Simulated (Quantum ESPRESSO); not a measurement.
# LaN: infrared lines

LaN (space group P4/nmm, No. 129), with a = 4.359 Å and c = 3.550 Å. The modes were computed with LDA in Quantum ESPRESSO (a plane-wave cutoff of 612 eV and 6 × 6 × 6 k-points), at the computed lattice constants. Each line is drawn with a width of 12 cm⁻¹, chosen for the plot; the lines are those of transverse modes, and the longitudinal ones of polar modes lie higher.

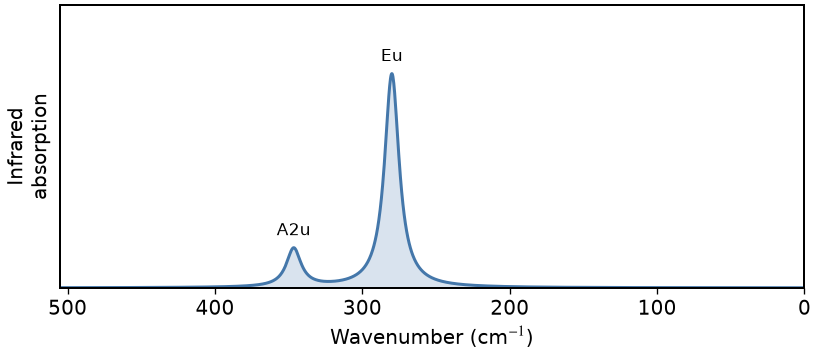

The primitive cell has four atoms, so there are 9 optical modes at the zone centre; they fall on six frequencies. The strongest infrared line is the Eu one at 280.0 cm⁻¹.

| frequency (cm⁻¹) | modes | symmetry | infrared (strongest = 100) |
| --- | --- | --- | --- |
| 158.6 | 2 | Eg | 0 |
| 162.0 | 1 | A1g | 0 |
| 241.9 | 1 | B1g | 0 |
| 280.0 | 2 | Eu | 100 |
| 346.6 | 1 | A2u | 18 |
| 433.4 | 2 | Eg | 0 |

This is not the usual form of LaN, which has the space group Fm3̄m.

Wall times in the study that this comes from, which may hold more runs than are used here (LDA, LaN, 4 atoms, k-mesh 6×6×6, cutoff 45 Ry), on shared hosts:

| program | run | hardware | wall time |
| --- | --- | --- | --- |
| Quantum ESPRESSO's pw.x | SCF | 4 MPI ranks of Intel Xeon Platinum 8488C (Sapphire Rapids) | 17 s |
| Quantum ESPRESSO's ph.x | phonons by linear response | 4 MPI ranks of Intel Xeon Platinum 8488C (Sapphire Rapids) | 4.8 min |
| Quantum ESPRESSO's dynmat.x | zone-centre modes, IR and Raman | 1 thread of Intel Xeon Platinum 8488C (Sapphire Rapids) | 0.64 s |

Each time is that of one step. Some steps read the files of earlier runs, which need not all be listed here.

[This study's Quantum ESPRESSO runs used version 7.5.]
